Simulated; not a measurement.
# MoS2: F on a S site, part 2 of 3

Aim: put F on a S site into a supercell of MoS2, relax it, and see where its spin, its levels and any extra charge sit.

DFT PBE, scalar-relativistic, plane waves, PAW. Earlier steps stand in the parts before.

**4. The neutral defect**

Contents of input.yaml:

```yaml
crystal:
  lattice:
    - [9.507, 0.0, 0.0]
    - [-4.7535, 8.233304, 0.0]
    - [0.0, 0.0, 12.324]
  atoms:
    - { symbol: Mo, position: [0.1106973591, 0.22201833, 0.2502113198] }
    - { symbol: Mo, position: [0.1106893671, 0.5552031865, 0.2505213784] }
    - { symbol: Mo, position: [0.1106932427, 0.8888278273, 0.2505328744] }
    - { symbol: Mo, position: [0.443854681, 0.2219627365, 0.2504069736] }
    - { symbol: Mo, position: [0.4438512152, 0.555231722, 0.2504027752] }
    - { symbol: Mo, position: [0.4438701392, 0.888606033, 0.2505678008] }
    - { symbol: Mo, position: [0.7774108745, 0.2219961082, 0.2503881708] }
    - { symbol: Mo, position: [0.7773418459, 0.555345582, 0.2504309316] }
    - { symbol: Mo, position: [0.7774115901, 0.8887636076, 0.2503930041] }
    - { symbol: Mo, position: [0.2222759317, 0.1134807738, 0.7471976313], spin: 0.2 }
    - { symbol: Mo, position: [0.2222279381, 0.4421523721, 0.7472656766], spin: 0.2 }
    - { symbol: Mo, position: [0.221685347, 0.7775417752, 0.7462683968] }
    - { symbol: Mo, position: [0.5543676351, 0.1113060581, 0.7486964312] }
    - { symbol: Mo, position: [0.5535082511, 0.4434338958, 0.7495659349] }
    - { symbol: Mo, position: [0.5543897877, 0.7764123644, 0.7486851982] }
    - { symbol: Mo, position: [0.8802451138, 0.1068575113, 0.757551982], spin: 0.46 }
    - { symbol: Mo, position: [0.888810973, 0.4427172211, 0.7494889647] }
    - { symbol: Mo, position: [0.8888590571, 0.7794579267, 0.7494225359] }
    - { symbol: F, position: [0.1440633335, 0.2385794769, 0.6371969317], spin: 0.05 }
    - { symbol: S, position: [0.1093674789, 0.5515265104, 0.6214416852] }
    - { symbol: S, position: [0.1093735225, 0.8911937943, 0.6213616192] }
    - { symbol: S, position: [0.444299343, 0.2226817181, 0.6218176604] }
    - { symbol: S, position: [0.4442057895, 0.5549068876, 0.6218541692] }
    - { symbol: S, position: [0.4452221846, 0.889285399, 0.6214133988] }
    - { symbol: S, position: [0.7813861323, 0.2202009509, 0.6241520302] }
    - { symbol: S, position: [0.7775648806, 0.55544137, 0.6237390858] }
    - { symbol: S, position: [0.7814061684, 0.8945561719, 0.6241607385] }
    - { symbol: S, position: [0.2217531502, 0.1108554129, 0.1236671449] }
    - { symbol: S, position: [0.2217516833, 0.4442329827, 0.1236619328] }
    - { symbol: S, position: [0.2216706528, 0.7775066637, 0.1238830543] }
    - { symbol: S, position: [0.554974659, 0.1107221839, 0.1238772532] }
    - { symbol: S, position: [0.5550817387, 0.4442124903, 0.1237360428] }
    - { symbol: S, position: [0.5549797708, 0.7775963101, 0.1238764529] }
    - { symbol: S, position: [0.8884568846, 0.1108972145, 0.1235789144] }
    - { symbol: S, position: [0.8886319443, 0.4443596794, 0.1238028471] }
    - { symbol: S, position: [0.8886355299, 0.7776273856, 0.1238145316] }
    - { symbol: S, position: [0.1089469412, 0.2210928602, 0.8739884548] }
    - { symbol: S, position: [0.1143184481, 0.5557992976, 0.8736977043] }
    - { symbol: S, position: [0.1143380184, 0.8919543586, 0.8736523922] }
    - { symbol: S, position: [0.4398884599, 0.2192854763, 0.875295693] }
    - { symbol: S, position: [0.4399079488, 0.5539522672, 0.8753144492] }
    - { symbol: S, position: [0.4419330235, 0.8876136681, 0.8741765571] }
    - { symbol: S, position: [0.7722679352, 0.2219984318, 0.8791047445] }
    - { symbol: S, position: [0.777828378, 0.5556202881, 0.8755650758] }
    - { symbol: S, position: [0.7723022405, 0.8836395006, 0.87906655] }
    - { symbol: S, position: [0.2215653074, 0.1112215624, 0.3771485086] }
    - { symbol: S, position: [0.2215493895, 0.4436727634, 0.3771500826] }
    - { symbol: S, position: [0.221638786, 0.7774842342, 0.3772038042] }
    - { symbol: S, position: [0.5551907542, 0.1109900044, 0.3770716078] }
    - { symbol: S, position: [0.5550147121, 0.4441790117, 0.3770377447] }
    - { symbol: S, position: [0.5551796328, 0.777534709, 0.3770703901] }
    - { symbol: S, position: [0.8888771576, 0.1111212378, 0.3771354136] }
    - { symbol: S, position: [0.8883982922, 0.4440841626, 0.3771047915] }
    - { symbol: S, position: [0.8884032045, 0.7776636131, 0.3771152233] }
magnetization:
  spin_polarized: true
basis:
  ecutwfc: 420
  fft_grid_basis: typed
kpoints:
  mp_grid: { grid: [3, 3, 1] }
hamiltonian:
  xc: pbe
  pseudopotentials: { kind: paw }
scf:
  occupations: { method: gaussian, width: 0.05 }
output:
  forces: true
  stress: false
  eigenvalues: true
  bader: true
  write_density: true
  volumetric_format: npy
  populations: true
```

Command:

```
> dft run input.yaml --threads 8 --pin off --max-ram 16384MiB --backend cpu --events-out ev --progress --plain --runs-dir out
```

Output:

```text
Warning: RAYON_NUM_THREADS=8 ignored (pool sized by the plan → 8); use --threads N
[... 10 set-up lines as earlier in the session ...]
Crystal: 54 atoms, lattice volume = 964.649 Å³
Basis set: ecut = 420 eV, 18809 PW (Γ), exchange–correlation on 128×128×180 points (8 copies of the dense FFT grid, shifted against one another)
Bands: 289, of which v1, the nominal top of the filled ones, is band 235 counted from 1 (234 counted from 0)
[... 2 set-up lines as earlier in the session ...]
Magnetic group: BNS 1.1 (UNI 1), of the structure as read, at distance tolerance 9.9e-5 Å
k-points: 5 of 9 (time reversal used)
[... 7 set-up lines as earlier in the session ...]
Starting moments: Σ|m| = 0.91 μB on 4 of 54 sites
[... 2 set-up lines as earlier in the session ...]
SCF iter   1: F=—  HF=-121635.019946 eV  |F-HF|=—  |Δ(HF+E_count)|=         —  Δρ=6.85e-2 (↑6.85e-2 ↓6.69e-2)  dr2=3.19e2  dr2_m=4.71e-2  M=0.032 μB ∫|m|=0.288 μB  β_m=0.30  ethr=3.10e-3  ⟨swp⟩=6.1  Hψ=11184  notcnv=0
Mixer restart at iter 1: flushing history
preconditioner: auto → Resta (q_TF=auto, 2.419 Å⁻¹)  ε∞=7.4  [insulator: Δε(μ)=0.485 eV  Ē_g=8.523 eV  σ=0.050 eV  W_gap=0.51  n_scr=224 (ndim 8)  ℏωp=21.6 eV  f_vac=0.005  D(μ)=30.81/eV (n_scr^D=224)  ε∞_Penn≈7.4]
spin=Collinear: Resta preconditioning applied to the charge; magnetization (m = ρ↑ − ρ↓) channel mixes plain (no charge-response kernel on spin).
SCF iter   2: F=—  HF=-121635.667642 eV  |F-HF|=—  |Δ(HF+E_count)|=   6.48e-1  Δρ=2.47e-2 (↑2.47e-2 ↓2.40e-2)  dr2=4.21e1  dr2_m=2.58e-2  M=0.033 μB ∫|m|=0.282 μB  β_m=0.34  ethr=3.10e-3  ⟨swp⟩=6.2  Hψ=8400  notcnv=0  defer=423
SCF iter   3: F=—  HF=-121631.871683 eV  |F-HF|=—  |Δ(HF+E_count)|=    3.80e0  Δρ=1.32e-2 (↑1.32e-2 ↓1.30e-2)  dr2=1.07e1  dr2_m=8.57e-3  M=0.375 μB ∫|m|=0.448 μB  β_m=0.46  ethr=3.10e-3  ⟨swp⟩=4.8  Hψ=5219  notcnv=0  defer=452
SCF iter   4: F=—  HF=-121632.616166 eV  |F-HF|=—  |Δ(HF+E_count)|=   7.44e-1  Δρ=8.34e-3 (↑8.34e-3 ↓6.47e-3)  dr2=1.97e0  dr2_m=8.41e-2  M=0.994 μB ∫|m|=1.061 μB  β_m=0.55  ethr=2.28e-3  ⟨swp⟩=4.6  Hψ=6496  notcnv=0  defer=468
SCF iter   5: F=—  HF=-121633.454418 eV  |F-HF|=—  |Δ(HF+E_count)|=   8.38e-1  Δρ=3.47e-3 (↑3.47e-3 ↓3.13e-3)  dr2=5.32e-1  dr2_m=1.79e-2  M=1.000 μB ∫|m|=1.124 μB  β_m=0.65  ethr=4.20e-4  ⟨swp⟩=4.6  Hψ=4941  notcnv=0  defer=480
SCF iter   6: F=—  HF=-121633.629181 eV  |F-HF|=—  |Δ(HF+E_count)|=   1.75e-1  Δρ=1.34e-3 (↑1.27e-3 ↓1.34e-3)  dr2=1.24e-1  dr2_m=9.37e-4  M=1.000 μB ∫|m|=1.189 μB  β_m=0.70  ethr=1.13e-4  ⟨swp⟩=4.9  Hψ=4897  notcnv=0  defer=480
SCF iter   7: F=—  HF=-121633.646401 eV  |F-HF|=—  |Δ(HF+E_count)|=   1.72e-2  Δρ=1.08e-3 (↑1.08e-3 ↓1.08e-3)  dr2=1.11e-1  dr2_m=2.68e-4  M=1.000 μB ∫|m|=1.200 μB  β_m=0.62  ethr=2.65e-5  ⟨swp⟩=2.6  Hψ=5296  notcnv=0  defer=480
SCF iter   8: F=—  HF=-121633.643193 eV  |F-HF|=—  |Δ(HF+E_count)|=   3.21e-3  Δρ=4.06e-4 (↑4.04e-4 ↓4.06e-4)  dr2=1.57e-2  dr2_m=8.20e-5  M=1.000 μB ∫|m|=1.204 μB  β_m=0.71  ethr=2.36e-5  ⟨swp⟩=1.9  Hψ=2924  notcnv=0  defer=480
SCF iter   9: F=—  HF=-121633.646233 eV  |F-HF|=—  |Δ(HF+E_count)|=   3.04e-3  Δρ=1.82e-4 (↑1.82e-4 ↓1.82e-4)  dr2=3.02e-3  dr2_m=6.87e-6  M=1.000 μB ∫|m|=1.209 μB  β_m=0.69  ethr=3.35e-6  ⟨swp⟩=2.0  Hψ=4545  notcnv=0  defer=480
SCF iter  10: F=—  HF=-121633.647065 eV  |F-HF|=—  |Δ(HF+E_count)|=   8.32e-4  Δρ=9.44e-5 (↑9.44e-5 ↓9.23e-5)  dr2=7.70e-4  dr2_m=9.27e-7  M=1.000 μB ∫|m|=1.211 μB  β_m=0.65  ethr=6.45e-7  ⟨swp⟩=2.0  Hψ=4154  notcnv=0  defer=480
SCF iter  11: F=—  HF=-121633.647215 eV  |F-HF|=—  |Δ(HF+E_count)|=   1.50e-4  Δρ=4.86e-5 (↑4.86e-5 ↓4.63e-5)  dr2=1.81e-4  dr2_m=6.31e-7  M=1.000 μB ∫|m|=1.211 μB  β_m=0.67  ethr=1.64e-7  ⟨swp⟩=2.0  Hψ=4149  notcnv=0  defer=480
SCF iter  12: F=—  HF=-121633.647290 eV  |F-HF|=—  |Δ(HF+E_count)|=   7.47e-5  Δρ=2.21e-5 (↑2.21e-5 ↓2.18e-5)  dr2=3.92e-5  dr2_m=1.47e-7  M=1.000 μB ∫|m|=1.211 μB  β_m=0.66  ethr=3.86e-8  ⟨swp⟩=2.0  Hψ=4155  notcnv=0  defer=480
SCF iter  13: F=—  HF=-121633.647337 eV  |F-HF|=—  |Δ(HF+E_count)|=   4.73e-5  Δρ=1.26e-5 (↑1.26e-5 ↓1.20e-5)  dr2=1.40e-5  dr2_m=3.73e-8  M=1.000 μB ∫|m|=1.211 μB  β_m=0.61  ethr=8.36e-9  ⟨swp⟩=2.0  Hψ=4155  notcnv=0  defer=480
SCF iter  14: F=—  HF=-121633.647340 eV  |F-HF|=—  |Δ(HF+E_count)|=   2.99e-6  Δρ=5.06e-6 (↑5.06e-6 ↓4.48e-6)  dr2=1.29e-6  dr2_m=1.40e-8  M=1.000 μB ∫|m|=1.211 μB  β_m=0.80  ethr=2.98e-9  ⟨swp⟩=2.0  Hψ=4154  notcnv=0  defer=480
SCF iter  15: F=—  HF=-121633.647341 eV  |F-HF|=—  |Δ(HF+E_count)|=   1.12e-6  Δρ=2.81e-6 (↑2.81e-6 ↓2.80e-6)  dr2=6.73e-7  dr2_m=1.68e-9  M=1.000 μB ∫|m|=1.211 μB  β_m=0.82  ethr=2.75e-10  ⟨swp⟩=2.3  Hψ=4808  notcnv=0  defer=480
SCF iter  16: F=—  HF=-121633.647341 eV  |F-HF|=—  |Δ(HF+E_count)|=   1.38e-7  Δρ=2.71e-6 (↑2.71e-6 ↓2.68e-6)  dr2=7.34e-7  dr2_m=3.97e-10  M=1.000 μB ∫|m|=1.211 μB  β_m=0.64  ethr=1.44e-10  ⟨swp⟩=2.0  Hψ=4308  notcnv=0  defer=480
SCF iter  17: F=-121633.647341 eV  HF=-121633.647341 eV  |F-HF|=1.09e-8  |Δ(HF+E_count)|=   5.02e-8  Δρ=8.86e-7 (↑8.86e-7 ↓7.86e-7)  dr2=4.89e-8  dr2_m=3.79e-10  M=1.000 μB ∫|m|=1.211 μB  ethr=2.13e-11  ⟨swp⟩=11.3  Hψ=15637  notcnv=0
SCF 1 converged in 17 iterations: F = -121633.647341 eV  dr2 = 4.89e-8
SCF converged after 17 iterations
Magnetization: 1.0000 μB (235.0000 up, 234.0000 down)
Absolute magnetization: 1.2153 μB (∫|ρ↑−ρ↓|, with the PAW one-centre terms)
Spin contamination: 0.0085 ħ² per cell (⟨S²⟩ above its minimum at these occupations)
Per-site moments (μB) at R_I (Å): [(0.0030625969829050754, 0.9915253251233757), (0.0015155375639722439, 0.9918375469594739), (0.0015097434161276393, 0.991837635844637), (0.0010433578832649774, 0.9919580184114452), (0.001042880778683086, 0.9919716713089631), (0.0006589471971380041, 0.9918966136281909), (0.001723086606849612, 0.991910128307542), (0.0012729794696757968, 0.9920801067714917), (0.0017228705182885803, 0.9919377641118066), (0.03937661124755948, 0.8932769285760125), (0.039532896852314384, 0.8942526622048566), (0.011057749091039343, 0.9895600429396723), (0.01704216411730477, 0.9907874225622828), (0.0022309356031325164, 0.991837745244283), (0.01705753573150934, 0.9907873025279165), (0.4586111680943205, 0.9765629122866863), (-0.00814146981739379, 0.9885951845128793), (-0.008097569728731397, 0.9884389215997086), (0.051269367001913674, 0.8932769285760125), (0.007533250065575002, 0.9893723234256578), (0.007450464880429052, 0.9895480041260881), (0.0025703234829156534, 0.9873684921637845), (0.002553604950560197, 0.9873525856153463), (0.0014395469576404406, 0.9895600429396723), (0.0061729780146111924, 0.9885951845128793), (-0.0003996640753979962, 0.9935177186847585), (0.0061387330011811, 0.9884389215997086), (0.00016179609757813662, 0.9916786487201545), (0.00016115527284190777, 0.9916853803580147), (0.00039067319043451133, 0.9920926926342516), (0.00010273094093215934, 0.9918966136281909), (0.0003789371796387959, 0.9921632107327657), (0.00010146907446280787, 0.9919075071542677), (-6.483830428278352e-5, 0.9920258939774518), (0.0002644673100298762, 0.9918375469594739), (0.0002657097513252586, 0.991837635844637), (-0.005272634425393811, 0.9765629122866863), (0.0014258932432698425, 0.9896614547507199), (0.0013937568249523752, 0.9896571584550422), (0.0011200146585496774, 0.9851004304976967), (0.0011534472220291086, 0.9851048565709214), (-0.00022533939514919518, 0.9911289876422329), (0.003350152234839132, 0.9778754099644906), (-0.00044905028409438695, 0.9944658326661484), (0.0034055761361740443, 0.9780205525070956), (0.0008050419980914292, 0.9915466110914025), (0.0008060411223906602, 0.9915253251233757), (0.000299070166723435, 0.9920141947513083), (0.0002641359448502769, 0.9919729434878953), (0.00042487653201076365, 0.9919580184114452), (0.00026300318025993837, 0.9919607312441747), (0.0002737615106667325, 0.9919042876550351), (0.0003302748069759442, 0.991910128307542), (0.00032755200926527393, 0.9919377641118066)]
Free energy (F): -121633.647341 eV
Harris-Foulkes:  -121633.647341 eV  (|F-HF|=1.09e-8)
Internal energy: -121633.647341 eV  (E = F + TS)
E sigma→0 (E₀):  -121633.647341 eV
Fermi energy:    11.335019 eV
--- Per-component energies (eV) ---
  E_band       = -2902.697430
  E_kinetic    = 11909.488909
  E_local      = -36180.470414  (includes V_loc(G=0)·N_el)
  E_nonlocal   = 3631.610866
  E_hartree    = 13931.578588
  E_xc         = -6795.814770
  E_vxc        = -7305.045162  (∫ρ·V_xc dr)
  E_paw        = -78828.000624  (= ΣΔE_a)
  E_vpaw       = -2821.454981  (= ΣTr[D̂ρ^β])
  E_aug_tail   = 0.002767  (compensation charges beyond the density's cutoff)
  E_ewald      = -29302.042665
  E_smearing   = -0.000000  (= −TS)
  E_closure    = -0.000000  (closes the sum)
  Σ components = -121633.647341   (vs F -121633.647341, Δ=0.00e0)
--- Forces (eV/Å), atoms counted from 1 ---
  atom   1  Mo     0.00037568     0.00027770     0.00358814
  atom   2  Mo    -0.00040264     0.00002577     0.00276767
  atom   3  Mo    -0.00017113    -0.00048894     0.00127539
  atom   4  Mo     0.00055753    -0.00032797     0.00381303
  atom   5  Mo    -0.00038282     0.00026365     0.00486038
  atom   6  Mo     0.00049933     0.00008144     0.00082462
  atom   7  Mo    -0.00013099    -0.00007314     0.00434985
  atom   8  Mo     0.00034470     0.00019074     0.00361933
  atom   9  Mo    -0.00026782    -0.00018536     0.00530310
  atom  10  Mo     0.01501795    -0.01650752     0.01751933
  atom  11  Mo    -0.00016536     0.00983827     0.01412523
  atom  12  Mo     0.00433529     0.00009630    -0.00852213
  atom  13  Mo     0.00459456    -0.00223196     0.00596373
  atom  14  Mo    -0.00412442    -0.00332033     0.00317598
  atom  15  Mo    -0.00382938     0.00271495     0.00797758
  atom  16  Mo    -0.00373070    -0.00974538     0.00707359
  atom  17  Mo     0.00103951     0.00232072    -0.00349596
  atom  18  Mo    -0.00207562     0.00134245     0.00514229
  atom  19  F     -0.01675186    -0.00059248    -0.01276829
  atom  20  S     -0.00296376     0.00065052    -0.00125406
  atom  21  S      0.00264676    -0.00137615     0.00373408
  atom  22  S      0.00302197     0.00339779    -0.00236233
  atom  23  S      0.00518646     0.00258969    -0.00453284
  atom  24  S      0.00222062     0.00074096    -0.00120904
  atom  25  S      0.00379276     0.00319241    -0.00334338
  atom  26  S     -0.00184544    -0.00184754    -0.00455949
  atom  27  S      0.00193913     0.00535446    -0.00534706
  atom  28  S     -0.00117319    -0.00156747    -0.00304676
  atom  29  S     -0.00198146    -0.00038849    -0.00306986
  atom  30  S     -0.00081597    -0.00009491    -0.00317034
  atom  31  S     -0.00124381     0.00036348    -0.00255840
  atom  32  S      0.00022099     0.00000177    -0.00306680
  atom  33  S     -0.00048048    -0.00110947    -0.00226015
  atom  34  S      0.00020913     0.00040892    -0.00290851
  atom  35  S     -0.00056249    -0.00019265    -0.00236888
  atom  36  S     -0.00002298    -0.00047594    -0.00319186
  atom  37  S     -0.00288720     0.00472367    -0.00908849
  atom  38  S      0.00208405    -0.00349480     0.00233570
  atom  39  S     -0.00201930     0.00142772     0.00254102
  atom  40  S      0.00060191    -0.00206241     0.00118094
  atom  41  S     -0.00286336     0.00322844     0.00095376
  atom  42  S      0.00162645     0.00283017    -0.00036326
  atom  43  S      0.00355504    -0.00291702    -0.00137159
  atom  44  S     -0.00041950    -0.00035744    -0.00920497
  atom  45  S      0.00126165     0.00522243    -0.00202738
  atom  46  S     -0.00095769     0.00060259    -0.00003748
  atom  47  S      0.00048789     0.00010467    -0.00105406
  atom  48  S     -0.00071502    -0.00056965    -0.00147213
  atom  49  S     -0.00135791     0.00141790    -0.00106007
  atom  50  S     -0.00115092    -0.00027980    -0.00067904
  atom  51  S      0.00102868    -0.00161772    -0.00075468
  atom  52  S     -0.00074776    -0.00131613    -0.00005488
  atom  53  S      0.00125353    -0.00184259    -0.00060434
  atom  54  S     -0.00162350     0.00159674    -0.00130553
  max |Σ_I F_I| component: 3.71e-5 eV/Å
--- Band table (eV; the first three rows and the last of 10) ---
[... 4 lines left out ...]
--- Löwdin populations: 54 sites ---
  site symbol       q [e]    m [muB]
     0     Mo     13.6785     0.0040
     1     Mo     13.6790     0.0020
     2     Mo     13.6790     0.0020
     3     Mo     13.6791     0.0015
     4     Mo     13.6791     0.0015
     5     Mo     13.6796     0.0010
     6     Mo     13.6785     0.0022
     7     Mo     13.6798     0.0018
     8     Mo     13.6785     0.0022
     9     Mo     13.5405     0.0660
    10     Mo     13.5410     0.0662
    11     Mo     13.6762     0.0148
    12     Mo     13.6817     0.0223
    13     Mo     13.6839     0.0014
    14     Mo     13.6816     0.0224
    15     Mo     13.6346     0.6563
    16     Mo     13.6824    -0.0132
    17     Mo     13.6823    -0.0132
    18      F      7.4369     0.0506
    19      S      6.0647     0.0131
    20      S      6.0648     0.0130
    21      S      6.0490     0.0052
    22      S      6.0489     0.0052
    23      S      6.0604     0.0020
    24      S      6.0709     0.0146
    25      S      6.0616    -0.0027
    26      S      6.0709     0.0146
    27      S      6.0623     0.0002
    28      S      6.0623     0.0002
    29      S      6.0629     0.0006
    30      S      6.0617     0.0004
    31      S      6.0629     0.0005
    32      S      6.0617     0.0004
    33      S      6.0639     0.0002
    34      S      6.0617     0.0004
    35      S      6.0617     0.0004
    36      S      6.0674    -0.0112
    37      S      6.0490     0.0031
    38      S      6.0489     0.0030
    39      S      6.0417     0.0032
    40      S      6.0417     0.0033
    41      S      6.0574    -0.0009
    42      S      6.0554     0.0068
    43      S      6.0746    -0.0019
    44      S      6.0557     0.0069
    45      S      6.0577     0.0012
    46      S      6.0577     0.0013
    47      S      6.0629     0.0006
    48      S      6.0614     0.0004
    49      S      6.0608     0.0007
    50      S      6.0614     0.0004
    51      S      6.0578     0.0008
    52      S      6.0603     0.0004
    53      S      6.0604     0.0004
  spilling = 0.007598 (of n_electrons = 469.000000)
--- Bader charges: 54 sites ---
  site symbol  charge [e]  shift [e]    m [muB]
     0     Mo      1.2340     0.0020     0.0038
     1     Mo      1.2333     0.0020     0.0019
     2     Mo      1.2334     0.0020     0.0019
     3     Mo      1.2334     0.0020     0.0013
     4     Mo      1.2334     0.0020     0.0013
     5     Mo      1.2335     0.0020     0.0008
     6     Mo      1.2334     0.0020     0.0021
     7     Mo      1.2327     0.0020     0.0016
     8     Mo      1.2334     0.0020     0.0021
     9     Mo      1.3072     0.0018     0.0601
    10     Mo      1.3066     0.0018     0.0603
    11     Mo      1.2367     0.0020     0.0134
    12     Mo      1.2268     0.0020     0.0200
    13     Mo      1.2212     0.0020     0.0022
    14     Mo      1.2269     0.0020     0.0200
    15     Mo      1.2058     0.0019     0.6087
    16     Mo      1.2290     0.0019    -0.0099
    17     Mo      1.2291     0.0019    -0.0099
    18      F     -0.6926     0.0001     0.0687
    19      S     -0.6226     0.0010     0.0129
    20      S     -0.6225     0.0010     0.0127
    21      S     -0.6055     0.0010     0.0050
    22      S     -0.6056     0.0010     0.0049
    23      S     -0.6174     0.0010     0.0026
    24      S     -0.6337     0.0010     0.0240
    25      S     -0.6167     0.0010     0.0001
    26      S     -0.6337     0.0010     0.0239
    27      S     -0.6181     0.0010     0.0008
    28      S     -0.6180     0.0010     0.0008
    29      S     -0.6184     0.0010     0.0008
    30      S     -0.6177     0.0010     0.0004
    31      S     -0.6184     0.0010     0.0008
    32      S     -0.6177     0.0010     0.0004
    33      S     -0.6189     0.0010     0.0005
    34      S     -0.6176     0.0010     0.0005
    35      S     -0.6176     0.0010     0.0005
    36      S     -0.6533     0.0010     0.0065
    37      S     -0.6116     0.0010     0.0017
    38      S     -0.6116     0.0010     0.0016
    39      S     -0.5999     0.0010     0.0031
    40      S     -0.5998     0.0010     0.0032
    41      S     -0.6106     0.0010     0.0022
    42      S     -0.6122     0.0010     0.0145
    43      S     -0.6256     0.0010     0.0000
    44      S     -0.6122     0.0010     0.0146
    45      S     -0.6125     0.0010     0.0019
    46      S     -0.6125     0.0010     0.0019
    47      S     -0.6185     0.0010     0.0006
    48      S     -0.6173     0.0010     0.0010
    49      S     -0.6168     0.0010     0.0008
    50      S     -0.6173     0.0010     0.0009
    51      S     -0.6128     0.0010     0.0014
    52      S     -0.6163     0.0010     0.0009
    53      S     -0.6163     0.0010     0.0009
  estimated error of the sums over rays = 6.6e-4 e
```

Run time: 6.9 min. Hardware: 8 threads of Arm Neoverse N1, shared host; peak memory 9.5 GiB.

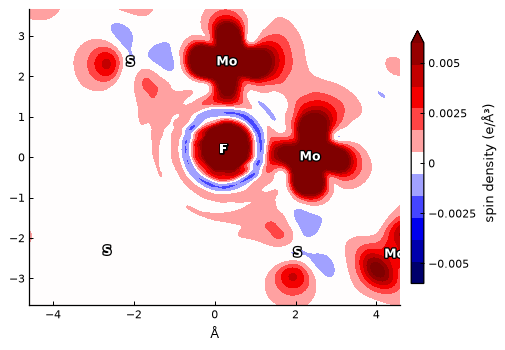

Spin density (up less down): a map on a plane through the defect site (centre) and two of its neighbours.

What does the spin density show?

- The supercell carries 1.0 μB.
- The unpaired spin is localised: about 85 % lies on the atoms within 3.2 Å of the site, which are 20 % of all atoms; mostly on one Mo atom 2.5 Å from the site (55 %), the F atom at the site (10 %) and two Mo atoms 2.4 Å from the site (10 % together).

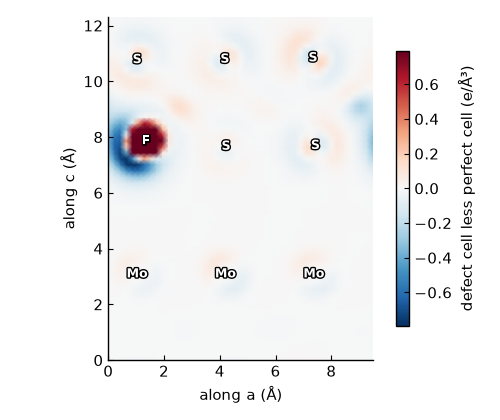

Density of the defect cell less that of the perfect one in a lattice plane of the grid's cell (edges 9.51 and 12.32 Å, at 0.223 of the third edge), which holds Mo and F and S; moved atoms show as pairs of gain and loss.

(Continued in part 3 of 3.)
